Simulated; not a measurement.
# Band gap of Mg2Ge (Fm-3m) from density functionals to GW

What gap does each level of theory give for Mg2Ge (Fm-3m), and in what time?

Program: an electronic-structure code. Level of theory: density functionals, hybrids and G0W0, plane waves, PAW. Results are calculated unless marked as measured.

The database entry behind the starting cell differs from later determinations by our own check (0.1 to 0.3 % short, probably kX units), so it need not match the best structure at ambient conditions.

**1. The starting structure**

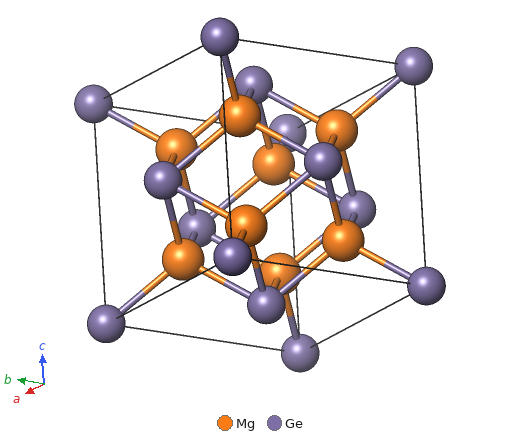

Start, viewed from a free direction; magnesium orange, germanium purple. This picture shows the conventional cell, with its axes. Some periodic images of atoms are drawn too.

The cell and positions come from the Crystallography Open Database and are kept as given unless a step says otherwise.

The logs state that the PAW files were generated under PBE.

**2. LDA on the 6×6×6 mesh**

This step: DFT, LDA, plane waves, PAW; PAW set soft_1.

File input.yaml:

```yaml
crystal:
  lattice:
    - [0.0, 3.189, 3.189]
    - [3.189, 0.0, 3.189]
    - [3.189, 3.189, 0.0]
  atoms:
    - { symbol: Mg, position: [0.25, 0.25, 0.25] }
    - { symbol: Mg, position: [0.75, 0.75, 0.75] }
    - { symbol: Ge, position: [0.0, 0.0, 0.0] }
kpoints:
  mp_grid: { grid: [6, 6, 6] }
  band_path:
    path:
      - [0.0, 0.0, 0.0]
      - [0.5, 0.0, 0.5]
      - [0.625, 0.25, 0.625]
      - [0.375, 0.375, 0.75]
      - [0.5, 0.5, 0.5]
      - [0.5, 0.25, 0.75]
    npoints: 1
hamiltonian:
  xc: lda
  pseudopotentials: { kind: paw, paw: { folder: soft_1 }, xc_functional: pbe }
scf:
  occupations: { method: fixed }
  n_extra_bands: 5
output:
  eigenvalues: true
```

Started as:

```bash
$ dft run input.yaml --threads 24 --pin off --max-ram 82944MiB --backend cuda --events-out ev --progress --plain --runs-dir out --devices 1 --max-vram 78GiB
```

Numbers of over 12 decimals in the logs are rounded to 6 here.

The program printed:

```text
scf.n_extra_bands = 5 over 17 filled bands (N_el = 34.0): the run solves 22 bands
GPUs: using 1 of 1 available (devices: 1).
Engine: dft, aarch64-unknown-linux-gnu
Pseudopotentials: kind: paw
Pseudopotential: Mg, paw, valence charge 10, recommended cutoff 420 eV (normal), soft_1/Mg.paw
Pseudopotential: Ge, paw, valence charge 14, recommended cutoff 420 eV (normal), soft_1/Ge.paw
Functional definition: SPW92
  exchange = slater_x
  correlation = pw_c
device memory: the entry about to start is reckoned to put 0.9 GiB on a device that reports 181.7 GiB free (of which the cap on the GPU budget leaves the run 78.0 GiB)
GPU FFT provider: cuFFT
GPU libraries: cuBLAS 13.8.1, cuFFT 12.4.0, cuSOLVER 12.3.2
GPU matrix products: emulated (plane waves: as basis.precision tells), large ones in fixed point in workspaces of 1.00 GiB
Crystal: 3 atoms, lattice volume = 64.862 Å³
Basis set: ecut = 420 eV, 1243 PW (Γ)
Bands: 22, of which v1, the nominal top of the filled ones, is band 17 counted from 1 (16 counted from 0)
Symmetry: 48 space group operations
Space group: Fm-3m (ITA 225), of the structure as read, at distance tolerance 4.0e-5 Å
k-points: 16 of 216
Non-local potential: Mg, projectors of the file, l = 0: 3, l = 1: 2, l = 2: 1
Non-local potential: Ge, projectors of the file, l = 0: 2, l = 1: 2, l = 2: 3, l = 3: 1
PAW form: soft (Blöchl's): semilocal exchange-correlation on the pseudo side does not see the compensation charge
PAW frozen core: Mg, regenerated for the run's functional, and the local potential with it (the file was generated under x = pbe(κ = 0.804, μ = 0.219515), c = pbe(β = 0.066725))
PAW frozen core: Ge, regenerated for the run's functional, and the local potential with it (the file was generated under x = pbe(κ = 0.804, μ = 0.219515), c = pbe(β = 0.066725))
PAW one-centre angular grid: Mg, 110 points (default); XC on 64 Gauss nodes
PAW one-centre angular grid: Ge, 590 points (default); XC on 64 Gauss nodes
Initial density: superposition of atomic densities (chi_scale 0.1, normalization cell, long waves kept (reshape's long-wave potential 0.00 eV rms))
Initial wavefunctions: pseudopotential atomic-orbital guess
GPU buffer pool allocated for 32768 grid points (all kernels)
GPU transforms: local potential and band sums: pruned to the plane-wave sphere, on 30×32×32
Functional: x = slater, c = lda
SCF iter   1: F=—  HF=-8019.966558 eV  |F-HF|=—  |Δ(HF+E_count)|=         —  Δρ=3.19e-2  dr2=5.95e-1  ethr=3.10e-3  ⟨swp⟩=4.9  Hψ=1391  notcnv=0  defer=42
preconditioner: auto → none  [insulator: Δε(μ)=0.389 eV  Ē_g=8.133 eV  n_scr=14 (ndim 8)  ℏωp=13.0 eV  f_vac=0.000  ε∞_Penn≈3.6]
SCF iter   2: F=—  HF=-8019.822820 eV  |F-HF|=—  |Δ(HF+E_count)|=   1.44e-1  Δρ=1.24e-2  dr2=7.81e-2  ethr=1.75e-3  ⟨swp⟩=2.0  Hψ=662  notcnv=0  defer=41
SCF iter   3: F=—  HF=-8019.823722 eV  |F-HF|=—  |Δ(HF+E_count)|=   9.01e-4  Δρ=2.87e-3  dr2=3.48e-3  ethr=2.30e-4  ⟨swp⟩=2.0  Hψ=517  notcnv=0  defer=43
SCF iter   4: F=—  HF=-8019.824284 eV  |F-HF|=—  |Δ(HF+E_count)|=   5.62e-4  Δρ=1.23e-3  dr2=5.62e-4  ethr=1.02e-5  ⟨swp⟩=2.1  Hψ=518  notcnv=0  defer=43
SCF iter   5: F=—  HF=-8019.824452 eV  |F-HF|=—  |Δ(HF+E_count)|=   1.68e-4  Δρ=2.92e-4  dr2=5.23e-5  ethr=1.65e-6  ⟨swp⟩=2.0  Hψ=517  notcnv=0  defer=42
SCF iter   6: F=—  HF=-8019.824545 eV  |F-HF|=—  |Δ(HF+E_count)|=   9.22e-5  Δρ=5.10e-5  dr2=1.43e-6  ethr=1.54e-7  ⟨swp⟩=2.0  Hψ=496  notcnv=0  defer=21
SCF iter   7: F=-8019.824544 eV  HF=-8019.824544 eV  |F-HF|=1.63e-8  |Δ(HF+E_count)|=   7.78e-7  Δρ=4.96e-6  dr2=1.38e-8  ethr=2.94e-10  ⟨swp⟩=6.7  Hψ=1585  notcnv=0
SCF 1 converged in 7 iterations: F = -8019.824544 eV  dr2 = 1.38e-8
[...]
device memory: the entry about to start is reckoned to put 2.0 GiB on a device that reports 180.4 GiB free (of which the cap on the GPU budget leaves the run 78.0 GiB)
NSCF: frozen V_eff on 6 k-points
SCF converged after 7 iterations
Free energy (F): -8019.824544 eV
Harris-Foulkes:  -8019.824544 eV  (|F-HF|=1.63e-8)
Internal energy: -8019.824544 eV  (E = F + TS)
E sigma→0 (E₀):  -8019.824544 eV
Fermi energy:    6.666057 eV
--- Per-component energies (eV) ---
  E_band       = -859.295792
  E_kinetic    = 234.644606
  E_local      = -5707.670225  (includes V_loc(G=0)·N_el)
  E_nonlocal   = 612.202577
  E_hartree    = 2260.459316
  E_xc         = -124.475234
  E_vxc        = -134.568425  (∫ρ·V_xc dr)
  E_paw        = -2494.664030  (= ΣΔE_a)
  E_vpaw       = -384.826237  (= ΣTr[D̂ρ^β])
  E_aug_tail   = -0.000287  (compensation charges beyond the density's cutoff)
  E_ewald      = -2802.530551
  E_core_change = 2.209285  (= ΣΔE_core)
  E_smearing   = -0.000000  (= −TS)
  E_closure    = -0.000000  (closes the sum)
  Σ components = -8019.824544   (vs F -8019.824544, Δ=0.00e0)
--- Band table (eV; the first three rows and the last of 16) ---
  k-point 0: bands = [... 13 lower, -3.1254, 6.6661, 6.6661, 6.6661, 7.5740, 9.4603, 9.4603, 9.4603, ... 1 higher]
  k-point 1: bands = [... 13 lower, -2.8984, 4.7214, 6.4129, 6.4129, 8.1897, 9.8669, 9.8669, 10.3480, ... 1 higher]
  k-point 2: bands = [... 13 lower, -2.3171, 2.7172, 6.0629, 6.0629, 7.7561, 9.6874, 9.6874, 11.7124, ... 1 higher]
  k-point 15: bands = [... 13 lower, -1.4236, 2.5028, 3.5951, 4.0986, 8.3771, 8.9030, 11.6241, 12.0523, ... 1 higher]
```

Elapsed: 1.4 s, on 1 × NVIDIA GB200 (shared by 2 runs) with 24 threads of Arm Neoverse V2, shared host; peak memory 1 GiB.

This step gave:

| Item | Value |
| --- | --- |
| gap | 0.1282 eV |
| valence top at | Γ |
| conduction bottom at | X |
| least direct gap | 0.9080 eV |

Over mesh and listed points the gap is 0.128 eV, from k = Γ to k = (0.500, 0.000, 0.500). The least direct gap found is 0.908 eV, at k = Γ.

**3. PBEsol on the 6×6×6 mesh**

This step: DFT, PBEsol, plane waves, PAW; PAW set soft_1.

Changes to input.yaml since step 2:

```diff
@@ -21,3 +21,3 @@
 hamiltonian:
-  xc: lda
+  xc: pbesol
   pseudopotentials: { kind: paw, paw: { folder: soft_1 }, xc_functional: pbe }
```

The program printed:

```text
[...]
GPUs: using 1 of 1 available (devices: 1).
[...]
GPU FFT provider: cuFFT
GPU libraries: cuBLAS 13.8.1, cuFFT 12.4.0, cuSOLVER 12.3.2
[...]
Crystal: 3 atoms, lattice volume = 64.862 Å³
Basis set: ecut = 420 eV, 1243 PW (Γ)
Bands: 22, of which v1, the nominal top of the filled ones, is band 17 counted from 1 (16 counted from 0)
Symmetry: 48 space group operations
[...]
k-points: 16 of 216
[...]
GPU buffer pool allocated for 32768 grid points (all kernels)
[...]
SCF iter   1: F=—  HF=-8078.524730 eV  |F-HF|=—  |Δ(HF+E_count)|=         —  Δρ=3.27e-2  dr2=5.68e-1  ethr=3.10e-3  ⟨swp⟩=4.9  Hψ=1392  notcnv=0  defer=42
[...]
SCF iter   7: F=-8078.436720 eV  HF=-8078.436720 eV  |F-HF|=1.06e-9  |Δ(HF+E_count)|=   6.28e-8  Δρ=2.27e-6  dr2=1.22e-9  ethr=1.74e-10  ⟨swp⟩=2.0  Hψ=688  notcnv=0
SCF 1 converged in 7 iterations: F = -8078.436720 eV  dr2 = 1.22e-9
[...]
NSCF: frozen V_eff on 6 k-points
SCF converged after 7 iterations
Free energy (F): -8078.436720 eV
[...]
Internal energy: -8078.436720 eV  (E = F + TS)
E sigma→0 (E₀):  -8078.436720 eV
Fermi energy:    6.807918 eV
[...]
--- Band table (eV; the first three rows and the last of 16) ---
  k-point 0: bands = [... 13 lower, -2.9551, 6.8079, 6.8079, 6.8079, 7.8018, 9.6236, 9.6236, 9.6236, ... 1 higher]
  k-point 1: bands = [... 13 lower, -2.7261, 4.8781, 6.5557, 6.5557, 8.4025, 10.0297, 10.0297, 10.5489, ... 1 higher]
  k-point 2: bands = [... 13 lower, -2.1376, 2.8626, 6.2070, 6.2070, 7.9892, 9.8259, 9.8259, 11.8295, ... 1 higher]
  k-point 15: bands = [... 13 lower, -1.2294, 2.6593, 3.7471, 4.2168, 8.4858, 9.1061, 11.7742, 12.2565, ... 1 higher]
```

It took 1.4 s on 1 × NVIDIA GB200 (shared by 2 runs) with 24 threads; peak memory 1.1 GiB; 1.8 s of CPU time.

This step gave:

```
gap                  : 0.07732 eV
valence top at       : Γ
conduction bottom at : X
least direct gap     : 0.9939 eV
```

Over mesh and listed points the gap is 0.077 eV, from k = Γ to k = (0.500, 0.000, 0.500). The least direct gap found is 0.994 eV, at k = Γ. A gap this narrow can be one between bands that have crossed; their order was not checked. PBEsol gives 0.077 eV and LDA 0.128 eV. A gap under 0.1 eV (PBEsol) can be one between bands that have crossed; their order was not checked, so no difference is formed.

**4. PBE on the 6×6×6 mesh**

Levels along a band path and on the mesh show where this functional puts the band edges.

This step: DFT, PBE, plane waves, PAW; PAW set soft_1.

input.yaml, the sections that differ from step 3:

```yaml
kpoints:
  mp_grid: { grid: [6, 6, 6] }
  band_path:
    path:
      - [[0.0, 0.0, 0.0], [0.5, 0.0, 0.5], [0.625, 0.25, 0.625]]
      - [[0.375, 0.375, 0.75], [0.0, 0.0, 0.0], [0.5, 0.5, 0.5], [0.5, 0.25, 0.75], [0.5, 0.0, 0.5]]
    npoints: 10
hamiltonian:
  xc: pbe
  pseudopotentials: { kind: paw, paw: { folder: soft_1 } }
scf:
  occupations: { method: fermi_dirac, width: 0.02 }
  n_extra_bands: 5
# crystal, output: as in step 3
```

The program printed:

```text
[...]
GPUs: using 1 of 1 available (devices: 1).
[...]
GPU FFT provider: cuFFT
GPU libraries: cuBLAS 13.8.1, cuFFT 12.4.0, cuSOLVER 12.3.2
[...]
Crystal: 3 atoms, lattice volume = 64.862 Å³
Basis set: ecut = 420 eV, 1243 PW (Γ)
Bands: 22, of which v1, the nominal top of the filled ones, is band 17 counted from 1 (16 counted from 0)
Symmetry: 48 space group operations
[...]
--- Band table (eV; the first three rows and the last of 16) ---
  k-point 0: bands = [... 13 lower, -2.8605, 6.8954, 6.8954, 6.8954, 7.9526, 9.7181, 9.7181, 9.7181, ... 1 higher]
  k-point 1: bands = [... 13 lower, -2.6313, 4.9794, 6.6430, 6.6430, 8.5231, 10.1248, 10.1248, 10.6589, ... 1 higher]
  k-point 2: bands = [... 13 lower, -2.0420, 2.9614, 6.2935, 6.2935, 8.0966, 9.9291, 9.9291, 11.9931, ... 1 higher]
  k-point 15: bands = [... 13 lower, -1.1304, 2.7458, 3.8349, 4.3210, 8.6206, 9.1945, 11.8982, 12.3479, ... 1 higher]
[key lines of the parts left out:]
SCF converged after 7 iterations
Free energy (F): -8143.392146 eV
Fermi energy:    6.964857 eV
```

It took 1.3 s on 1 × NVIDIA GB200 (shared by 2 runs) with 24 threads; peak memory 1.1 GiB.

Numbers from this step:

| Item | Value |
| --- | --- |
| gap | 0.1388 eV |
| valence top at | Γ |
| conduction bottom at | X |
| least direct gap | 1.057 eV |

Over mesh and path the gap is 0.139 eV, from k = Γ to k = (0.500, 0.000, 0.500). The least direct gap found is 1.057 eV, at k = Γ. PBE gives 0.139 eV and PBEsol 0.077 eV. A gap under 0.1 eV (PBEsol) can be one between bands that have crossed; their order was not checked, so no difference is formed.

**5. PBE+SOC on the 6×6×6 mesh**

This run has two-component orbitals with spin-orbit coupling.

This step: DFT, PBE with spin-orbit coupling, plane waves, PAW; PAW set soft_1.

input.yaml, the sections that differ from step 4:

```yaml
kpoints:
  mp_grid: { grid: [6, 6, 6] }
  band_path:
    path:
      - [0.0, 0.0, 0.0]
      - [0.5, 0.0, 0.5]
      - [0.625, 0.25, 0.625]
      - [0.375, 0.375, 0.75]
      - [0.5, 0.5, 0.5]
      - [0.5, 0.25, 0.75]
    npoints: 1
hamiltonian:
  xc: pbe
  pseudopotentials: { kind: paw_fr, paw: { folder: soft_1 } }
scf:
  occupations: { method: fermi_dirac, width: 0.02 }
  n_extra_bands: 10
magnetization:
  noncollinear: true
  spin_orbit: true
# crystal, output: as in step 4
```

The program printed:

```text
[...]
GPUs: using 1 of 1 available (devices: 1).
[...]
non-collinear run that drives no moment, with spin-orbit: no starting moment large enough to seed its density (crystal.atoms[].spin), no starting occupations that ask for one, no magnetisation constraint and no magnetic field, so the semilocal B_xc is pinned to zero
[...]
GPU FFT provider: cuFFT
[...]
k-point 0: bands = [... 30 lower, 6.9578, 6.9578, 6.9578, 6.9578, 7.9523, 7.9523, 9.7084, 9.7084, ... 6 higher]
  k-point 1: bands = [... 30 lower, 6.5821, 6.5821, 6.7006, 6.7006, 8.5228, 8.5228, 10.1158, 10.1158, ... 6 higher]
  k-point 2: bands = [... 30 lower, 6.2349, 6.2349, 6.3476, 6.3476, 8.0964, 8.0964, 9.9259, 9.9259, ... 6 higher]
  k-point 15: bands = [... 30 lower, 3.8326, 3.8326, 4.3213, 4.3213, 8.6191, 8.6191, 9.1939, 9.1939, ... 6 higher]
[key lines of the parts left out:]
SCF converged after 7 iterations
Magnetization: |M| = 0.0000 μB,  M = (+0.0000, +0.0000, +0.0000) μB
Free energy (F): -8143.572728 eV
Fermi energy:    6.991111 eV
```

Wall time 2.3 s (1 × NVIDIA GB200 (shared by 2 runs) with 24 threads); peak memory 1.1 GiB.

This step gave:

```yaml
gap: 0.07594 eV
valence_top_at: Γ
conduction_bottom_at: X
least_direct_gap: 0.9945 eV
```

Over mesh and listed points the gap is 0.076 eV, from k = Γ to k = (0.500, 0.000, 0.500). The least direct gap found is 0.994 eV, at k = Γ. A gap this narrow can be one between bands that have crossed; their order was not checked. It is no wider than five times the smearing of 0.02 eV. PBE+SOC against PBE: 0.076 − 0.139 = −0.063 eV, with the same mesh, set of files (read in its fully relativistic form for the spin-orbit run) and cutoff, and both edges at the same k points. The spin-orbit run sees mesh and listed points alone, so its gap is an upper bound: the coupling can move an edge off these points, and the change over the zone, its sign included where it is small, is not known. The order of the bands was not checked, so with a gap cut this far they may have crossed.

**6. HSE06 on the 4×4×4 mesh**

HSE06 mixes in a quarter of exact exchange at short range.

This step: DFT, HSE06, plane waves, PAW; PAW set soft_1.

input.yaml, the sections that differ from step 5:

```yaml
kpoints:
  mp_grid: { grid: [4, 4, 4] }
  band_path:
    path:
      - [0.0, 0.0, 0.0]
      - [0.5, 0.0, 0.5]
      - [0.625, 0.25, 0.625]
      - [0.375, 0.375, 0.75]
      - [0.5, 0.5, 0.5]
      - [0.5, 0.25, 0.75]
    npoints: 1
hamiltonian:
  xc: hse06
  pseudopotentials: { kind: paw, paw: { folder: soft_1 } }
scf:
  occupations: { method: fixed }
  n_extra_bands: 5
# crystal, output: as in step 5
# magnetization: removed
```

The program printed:

```text
[...]
GPUs: using 1 of 1 available (devices: 1).
[...]
davidson cushion auto → on  (no smearing: the cushion is to keep the highest requested band from converging to the state above it; pin scf.eigensolver.cushion to override)
[...]
GPU FFT provider: cuFFT
GPU libraries: cuBLAS 13.8.1, cuFFT 12.4.0, cuSOLVER 12.3.2
[...]
Crystal: 3 atoms, lattice volume = 64.862 Å³
Basis set: ecut = 420 eV, 1243 PW (Γ)
[...]
Fermi energy:    6.638357 eV
[...]
--- Band table (eV; the first three rows and the last of 8) ---
  k-point 0: bands = [... 13 lower, -4.1823, 6.6384, 6.6384, 6.6384, 8.3947, 10.0276, 10.0276, 10.0276, ... 1 higher]
  k-point 1: bands = [... 13 lower, -3.6165, 3.3953, 6.1549, 6.1549, 8.6686, 10.4886, 10.4886, 12.1871, ... 1 higher]
  k-point 2: bands = [... 13 lower, -2.7481, 1.2621, 5.8285, 5.8285, 8.2578, 9.9459, 9.9459, 12.1648, ... 1 higher]
  k-point 7: bands = [... 13 lower, -2.1720, 2.6017, 2.6017, 3.6907, 9.9252, 11.0805, 11.1110, 11.1110, ... 1 higher]
[key lines of the parts left out:]
Free energy (F): -8144.825833 eV
```

It took 3.7 s on 1 × NVIDIA GB200 (shared by 2 runs) with 24 threads; peak memory 1.1 GiB; 10 s of CPU time.

Numbers from this step:

```yaml
gap: 0.5214 eV
valence_top_at: Γ
conduction_bottom_at: X
least_direct_gap: 1.756 eV
exact_exchange_fraction: 0.25
```

Over mesh and listed points the gap is 0.521 eV, from k = Γ to k = (0.500, 0.000, 0.500). The least direct gap found is 1.756 eV, at k = Γ. HSE06 gives 0.521 eV and PBEsol 0.077 eV. A gap under 0.1 eV (PBEsol) can be one between bands that have crossed; their order was not checked, so no difference is formed.

**7. PBE0 on the 4×4×4 mesh**

PBE0 mixes in a quarter of exact exchange at all distances.

This step: DFT, PBE0, plane waves, PAW; PAW set soft_1.

Changes to input.yaml since step 6:

```diff
@@ -21,3 +21,3 @@
 hamiltonian:
-  xc: hse06
+  xc: pbe0
   pseudopotentials: { kind: paw, paw: { folder: soft_1 } }
```

The program printed:

```text
[...]
GPUs: using 1 of 1 available (devices: 1).
[...]
GPU FFT provider: cuFFT
GPU libraries: cuBLAS 13.8.1, cuFFT 12.4.0, cuSOLVER 12.3.2
[...]
Crystal: 3 atoms, lattice volume = 64.862 Å³
Basis set: ecut = 420 eV, 1243 PW (Γ)
Bands: 22, of which v1, the nominal top of the filled ones, is band 17 counted from 1 (16 counted from 0)
Symmetry: 48 space group operations
[...]
k-points: 8 of 64
[...]
Fermi energy:    6.308183 eV
[...]
--- Band table (eV; the first three rows and the last of 8) ---
  k-point 0: bands = [... 13 lower, -4.6216, 6.3082, 6.3082, 6.3082, 8.6928, 10.3573, 10.3573, 10.3573, ... 1 higher]
  k-point 1: bands = [... 13 lower, -4.0545, 2.9972, 5.8209, 5.8209, 8.9869, 10.8294, 10.8294, 12.5454, ... 1 higher]
  k-point 2: bands = [... 13 lower, -3.1804, 0.8196, 5.4814, 5.4814, 8.5752, 10.2802, 10.2802, 12.5194, ... 1 higher]
  k-point 7: bands = [... 13 lower, -2.6016, 2.1913, 2.1913, 3.3122, 10.2613, 11.4318, 11.4735, 11.4735, ... 1 higher]
[key lines of the parts left out:]
Free energy (F): -8145.125511 eV
```

Wall time 3.5 s (1 × NVIDIA GB200 (shared by 2 runs) with 24 threads); peak memory 1.2 GiB.

Numbers from this step:

```yaml
gap: 1.148 eV
valence_top_at: Γ
conduction_bottom_at: X
least_direct_gap: 2.385 eV
exact_exchange_fraction: 0.25
```

Over mesh and listed points the gap is 1.148 eV, from k = Γ to k = (0.500, 0.000, 0.500). The least direct gap found is 2.385 eV, at k = Γ. PBE0 against HSE06: 1.148 − 0.521 = +0.627 eV, with the same mesh, files and cutoff, and both edges at the same k points.

[end of part 1 of 2]

[Paths, hosts, dates, memory and timing lines, banners, echoed tables and standing remarks are left out of the program output.]

[Logs are printed without paths, hosts, clocks, repeated set-up lines and the standing remarks that a program may print on its own settings, such as how far it seeks lower states.]

[Runs of the session that timed out or met a known fault of the program may be left out.]

[Cells called generated may have been cut or substituted from an entry of the Crystallography Open Database or the Materials Project.]

[Hosts, paths, dates, database ids (printed as entryN), source tags and the programs' standing remarks are cut or masked in the printed files.]

[Where an RPA ε∞ is given, it is that of the G0W0 mesh and is not shown converged in it. Names of k-points follow the symmetry that the program found, which can be lower than the space group named. Band edges on a path are those of the sampled points; other points can move an edge, and change direct to indirect where valleys lie close.]

[Hybrid gaps are those of their k-mesh and are not shown converged in it.]
